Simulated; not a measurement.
SnBi2Te4: single-point calculation

SnBi2Te4 (R-3m, 7 atoms in the cell), computed with DFT PBE, scalar-relativistic, plane waves, PAW, no spin polarisation.

The structure derives from a Materials Project entry. Figures and captions count atoms from 1; the log counts them from 0 in places.

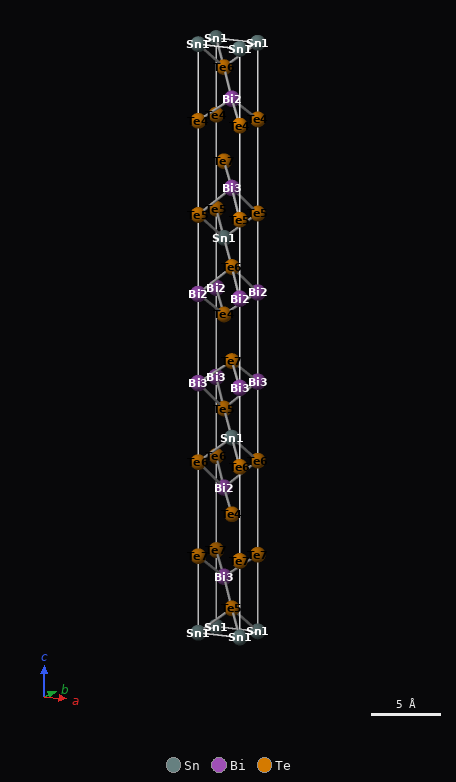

**Figure 1.** The structure (ball-and-stick view of the cell 3 times as large as that of the calculation, set on its symmetry axes, seen slightly off an axis; atoms are numbered from 1 in the order of the input).

**Input file**
```yaml
crystal:
  lattice:
    - [2.2331812942, 1.2893278214, 14.4456712921]
    - [-2.2331812942, 1.2893278214, 14.4456712921]
    - [0.0, -2.5786556428, 14.4456712921]
  atoms:
    - { symbol: Sn, position: [0.0, 0.0, 0.0] }
    - { symbol: Bi, position: [0.5757444064, 0.5757444064, 0.5757444064] }
    - { symbol: Bi, position: [0.4242555936, 0.4242555936, 0.4242555936] }
    - { symbol: Te, position: [0.8698165897, 0.8698165897, 0.8698165897] }
    - { symbol: Te, position: [0.709999736, 0.709999736, 0.709999736] }
    - { symbol: Te, position: [0.290000264, 0.290000264, 0.290000264] }
    - { symbol: Te, position: [0.1301834103, 0.1301834103, 0.1301834103] }
basis:
  ecutwfc: 420
  ecutrho_ratio: 4
kpoints:
  mp_grid: { grid: [8, 8, 8] }
  band_path: { path: [VBM, CBM], npoints: 2 }
hamiltonian:
  xc: pbe
scf:
  occupations: { method: gaussian, width: 0.05 }
output:
  forces: true
  stress: true
  eigenvalues: true
```

Launched with:
```bash
dft run input.yaml --threads 4 --pin off --max-ram 10240MiB --backend cpu --events-out ev --progress --plain --runs-dir out
```

**Log**
```
basis.fft_grid_basis auto: the FFT boxes are laid along the combinations [[1, 0, -1], [0, 1, -1], [0, 0, 1]] of the cell's own vectors, 4.466, 4.466 and 14.674 Å long. The dense box has 30×30×100 points. Along the cell's own vectors, as sized, it would have 100×100×100, 11.11 times as many. Of the 12 symmetry operations that the crystal satisfies within crystal.symmetry.tolerance (time reversal apart; of a slab, those that keep its plane) the dense box along the cell's own vectors carries 12, and the one as laid loses 8 of those. basis.fft_grid_basis: typed keeps the cell's own vectors: state it where this run's energies or levels are differenced outside the engine with another run's, or held beside a run that keeps those vectors.
Engine: dft, aarch64-unknown-linux-gnu
Pseudopotentials: kind: paw
Pseudopotential: Sn, paw, valence charge 14, recommended cutoff 420 eV (normal), Sn.paw
Pseudopotential: Bi, paw, valence charge 15, recommended cutoff 420 eV (normal), Bi.paw
Pseudopotential: Te, paw, valence charge 16, recommended cutoff 420 eV (normal), Te.paw
Functional definition: PBE
  parameter kappa = 0.804
  parameter beta = 0.06672455060314922
  exchange = pbe_x(kappa = kappa, mu = beta*pi^2/3)
  correlation = pbe_c(beta = beta)
Crystal: 7 atoms, lattice volume = 249.561 Å³
Basis set: ecut = 420 eV, 4915 PW (Γ), FFT grids on a1−a3, a2−a3, a3, exchange–correlation on 60×60×200 points (8 copies of the dense FFT grid, shifted against one another)
Bands: 65, of which v1, the nominal top of the filled ones, is band 54 counted from 1 (53 counted from 0)
Symmetry: 12 space group operations
Space group: R-3m (ITA 166), of the structure as read, at distance tolerance 6.3e-5 Å
k-points: 65 of 512
Non-local potential: Sn, projectors of the file, l = 0: 2, l = 1: 2, l = 2: 2, l = 3: 2
Non-local potential: Bi, projectors of the file, l = 0: 2, l = 1: 2, l = 2: 2, l = 3: 2
Non-local potential: Te, projectors of the file, l = 0: 2, l = 1: 2, l = 2: 2, l = 3: 2
PAW form: soft (Blöchl's): semilocal exchange-correlation on the pseudo side does not see the compensation charge
PAW one-centre angular grid: Sn, 590 points (default); XC on 64 Gauss nodes
PAW one-centre angular grid: Bi, 590 points (default); XC on 64 Gauss nodes
PAW one-centre angular grid: Te, 590 points (default); XC on 64 Gauss nodes
Initial density: superposition of atomic densities (neutral atoms: chi_scale 0, normalization atom), corrected by the library's trained network
Initial wavefunctions: pseudopotential atomic-orbital guess
Functional: x = pbe(κ = 0.804, μ = 0.2195149727645171), c = pbe(β = 0.06672455060314922)
SCF iter   1: F=—  HF=-58738.938352 eV  |F-HF|=—  |Δ(HF+E_count)|=         —  Δρ=1.54e-3  dr2=5.03e-2  ethr=1.77e-3  ⟨swp⟩=7.9  Hψ=17548  notcnv=0  defer=27
preconditioner: auto → Resta (q_TF=auto, 2.373 Å⁻¹)  ε∞=4.2  [insulator: Δε(μ)=0.606 eV  Ē_g=8.112 eV  σ=0.050 eV  W_gap=1.00  n_scr=58 (ndim 8)  ℏωp=14.5 eV  f_vac=0.033  D(μ)=0.00/eV (n_scr^D=0)  ε∞_Penn≈4.2]
SCF iter   2: F=—  HF=-58738.934486 eV  |F-HF|=—  |Δ(HF+E_count)|=   3.87e-3  Δρ=9.69e-4  dr2=3.97e-2  ethr=4.66e-5  ⟨swp⟩=2.9  Hψ=6926  notcnv=0  defer=184
SCF iter   3: F=—  HF=-58738.931740 eV  |F-HF|=—  |Δ(HF+E_count)|=   2.75e-3  Δρ=4.93e-4  dr2=7.18e-4  ethr=3.68e-5  ⟨swp⟩=1.3  Hψ=4096  notcnv=0  defer=184
SCF iter   4: F=—  HF=-58738.932039 eV  |F-HF|=—  |Δ(HF+E_count)|=   3.00e-4  Δρ=1.74e-4  dr2=7.35e-5  ethr=6.65e-7  ⟨swp⟩=2.6  Hψ=7597  notcnv=0  defer=184
SCF iter   5: F=—  HF=-58738.932034 eV  |F-HF|=—  |Δ(HF+E_count)|=   5.68e-6  Δρ=7.83e-5  dr2=1.41e-5  ethr=6.80e-8  ⟨swp⟩=3.0  Hψ=7602  notcnv=0  defer=184
SCF iter   6: F=—  HF=-58738.932040 eV  |F-HF|=—  |Δ(HF+E_count)|=   6.95e-6  Δρ=1.45e-5  dr2=7.12e-7  ethr=1.31e-8  ⟨swp⟩=2.0  Hψ=7503  notcnv=0  defer=184
SCF iter   7: F=—  HF=-58738.932041 eV  |F-HF|=—  |Δ(HF+E_count)|=   4.39e-7  Δρ=5.75e-6  dr2=2.27e-7  ethr=9.26e-11  ⟨swp⟩=11.7  Hψ=21030  notcnv=0
SCF iter   8: F=-58738.932041 eV  HF=-58738.932041 eV  |F-HF|=8.20e-9  |Δ(HF+E_count)|=   9.96e-8  Δρ=1.60e-6  dr2=1.29e-8  ethr=9.26e-11  ⟨swp⟩=5.2  Hψ=13481  notcnv=0
SCF 1 converged in 8 iterations: F = -58738.932041 eV  dr2 = 1.29e-8
  greatest PAW one-centre occupation: 0.998 electrons in one spin orbital (limit 2), on the Te atom at site 6 (counted from 0), in its partial waves of l = 2
```

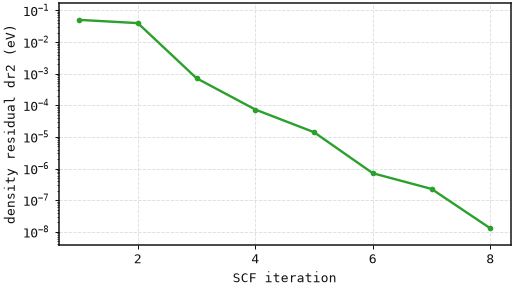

**Figure 2.** Convergence of the self-consistent field: density residual dr2 against the SCF iteration. The residual falls at every step.

```
NSCF: frozen V_eff on 32 k-points
NSCF: frozen V_eff on 32 k-points
NSCF: frozen V_eff on 32 k-points
NSCF: frozen V_eff on 31 k-points
NSCF: frozen V_eff on 32 k-points
NSCF: frozen V_eff on 1 k-points
NSCF: frozen V_eff on 32 k-points
NSCF: frozen V_eff on 7 k-points
NSCF: frozen V_eff on 28 k-points
NSCF: frozen V_eff on 13 k-points
NSCF: frozen V_eff on 13 k-points
NSCF: frozen V_eff on 4 k-points
NSCF: frozen V_eff on 4 k-points
NSCF: frozen V_eff on 10 k-points
NSCF: frozen V_eff on 4 k-points
NSCF: frozen V_eff on 3 k-points
NSCF: frozen V_eff on 2 k-points
NSCF: frozen V_eff on 3 k-points
SCF converged after 8 iterations
Free energy (F): -58738.932041 eV
Harris-Foulkes:  -58738.932041 eV  (|F-HF|=8.20e-9)
Internal energy: -58738.932041 eV  (E = F + TS)
E sigma→0 (E₀):  -58738.932041 eV
Fermi energy:    8.347185 eV
--- Per-component energies (eV) ---
  E_band       = -1447.716605
  E_kinetic    = 1506.512740
  E_local      = -9861.544388  (includes V_loc(G=0)·N_el)
  E_nonlocal   = -151.538996
  E_hartree    = 5150.351178
  E_xc         = -1182.204831
  E_vxc        = -800.057543  (∫ρ·V_xc dr)
  E_paw        = -44108.013887  (= ΣΔE_a)
  E_vpaw       = -2441.790642  (= ΣTr[D̂ρ^β])
  E_aug_tail   = -0.001606  (compensation charges beyond the density's cutoff)
  E_ewald      = -10092.492249
  E_smearing   = -0.000000  (= −TS)
  E_closure    = 0.000000  (closes the sum)
  Σ components = -58738.932041   (vs F -58738.932041, Δ=0.00e0)
--- Forces (eV/Å), atoms counted from 1 ---
  atom   1  Sn     0.00000000     0.00000000    -0.00000000
  atom   2  Bi     0.00000000     0.00000000     0.00417659
  atom   3  Bi     0.00000000    -0.00000000    -0.00417659
  atom   4  Te     0.00000000    -0.00000000    -0.00381656
  atom   5  Te     0.00000000     0.00000000    -0.00032081
  atom   6  Te     0.00000000    -0.00000000     0.00032081
  atom   7  Te     0.00000000     0.00000000     0.00381656
  max |Σ_I F_I| component: 2.31e-18 eV/Å
--- Stress (GPa, compression-positive) ---
        0.022949       0.000000      -0.000000
        0.000000       0.022949       0.000000
       -0.000000       0.000000      -0.011314
  P = ⅓ Tr σ = 0.0115 GPa (0.115 kbar)
--- Band table (eV; the first three rows and the last of 65) ---
  k-point 0: bands = ["-28.3444", "-28.3444", "-28.3442", "-28.3442", "-28.3293", "-28.3293", "-28.3282", "-28.3282", "-28.3223", "-28.3223", "-28.2274", "-28.2272", "-28.2233", "-28.2233", "-28.2230", "-28.2230", "-28.2029", "-28.2029", "-28.2029", "-28.2029", "-14.9637", "-14.9637", "-14.9637", "-14.9637", "-14.9572", "-14.9572", "-14.9540", "-14.9540", "-14.9540", "-14.9540", "-13.2333", "-13.2333", "-13.2267", "-13.2246", "-13.2246", "-4.6435", "-4.5101", "-3.2302", "-2.6109", "-0.9145", "-0.2565", "2.2576", "6.1435", "6.3309", "6.5390", "6.5390", "6.5767", "6.5767", "7.0811", "7.0811", "7.1764", "7.1764", "7.4927", "7.8355", "8.7960", "9.2746", "9.2746", "9.4832", "9.4832", "9.5059", "10.7641", "10.9579", "10.9579", "13.1776", "13.9012"]
  k-point 1: bands = ["-28.3443", "-28.3442", "-28.3442", "-28.3440", "-28.3293", "-28.3293", "-28.3283", "-28.3282", "-28.3222", "-28.3222", "-28.2273", "-28.2271", "-28.2233", "-28.2233", "-28.2230", "-28.2230", "-28.2029", "-28.2029", "-28.2028", "-28.2027", "-14.9646", "-14.9646", "-14.9623", "-14.9623", "-14.9564", "-14.9564", "-14.9547", "-14.9547", "-14.9539", "-14.9539", "-13.2342", "-13.2325", "-13.2261", "-13.2250", "-13.2244", "-4.5187", "-4.3892", "-3.1343", "-2.5484", "-0.9560", "-0.4038", "2.1150", "5.4801", "5.7542", "5.8884", "6.1724", "6.3173", "6.3879", "6.7471", "6.9188", "7.2055", "7.3323", "7.5542", "7.9759", "8.9110", "9.3014", "9.5876", "9.7116", "9.9151", "10.0450", "11.0079", "11.0844", "11.3469", "12.8624", "13.3406"]
  k-point 2: bands = ["-28.3443", "-28.3441", "-28.3439", "-28.3437", "-28.3294", "-28.3293", "-28.3285", "-28.3282", "-28.3220", "-28.3220", "-28.2271", "-28.2270", "-28.2233", "-28.2233", "-28.2232", "-28.2230", "-28.2029", "-28.2028", "-28.2024", "-28.2024", "-14.9673", "-14.9673", "-14.9597", "-14.9597", "-14.9567", "-14.9567", "-14.9535", "-14.9535", "-14.9532", "-14.9532", "-13.2365", "-13.2309", "-13.2265", "-13.2239", "-13.2234", "-4.1567", "-4.0394", "-2.8805", "-2.3993", "-1.1614", "-0.8340", "1.7805", "4.3984", "4.8057", "5.4582", "5.6786", "5.7871", "5.8727", "6.2481", "6.7060", "6.7174", "7.2076", "7.2603", "7.8121", "9.3405", "9.6486", "9.6643", "10.1455", "10.2643", "11.0155", "11.3920", "11.5497", "12.0623", "12.2680", "13.2801"]
  k-point 64: bands = ["-28.3444", "-28.3444", "-28.3442", "-28.3442", "-28.3293", "-28.3293", "-28.3282", "-28.3282", "-28.3223", "-28.3223", "-28.2273", "-28.2272", "-28.2233", "-28.2233", "-28.2230", "-28.2230", "-28.2029", "-28.2029", "-28.2029", "-28.2029", "-14.9637", "-14.9637", "-14.9637", "-14.9637", "-14.9572", "-14.9572", "-14.9540", "-14.9540", "-14.9540", "-14.9540", "-13.2333", "-13.2333", "-13.2267", "-13.2246", "-13.2246", "-4.5885", "-4.5765", "-3.1349", "-2.7385", "-0.5775", "-0.5750", "2.2974", "5.9302", "6.5247", "6.5247", "6.6015", "6.6015", "6.6219", "7.0064", "7.0064", "7.2519", "7.2519", "7.2898", "8.0216", "8.6434", "9.1082", "9.1082", "9.6217", "9.6955", "9.6955", "10.7332", "10.8826", "10.8826", "13.2278", "13.8295"]
```

**Key numbers**

| quantity | value |
| --- | --- |
| outcome | converged |
| space group (tolerance 0.01 Å) | R-3m (166) |
| electrons treated | 108 |
| free energy | −58738.9320 eV |
| Fermi energy | 8.347 eV |
| gap on the k-point mesh | 0.60 eV |
| gap on the band path | 0.55 eV |
| pressure | 0.01 GPa |
| largest force (length of the vector) | 0.004 eV/Å |
| hardware | 4 threads of Arm Neoverse V2, 24 GiB of memory available, shared host |
| wall time | 40 s (CPU time 2.6 min) |
| peak memory | 1.1 GiB |

**Remarks**

Spin–orbit coupling is left out, which matters for Bi.
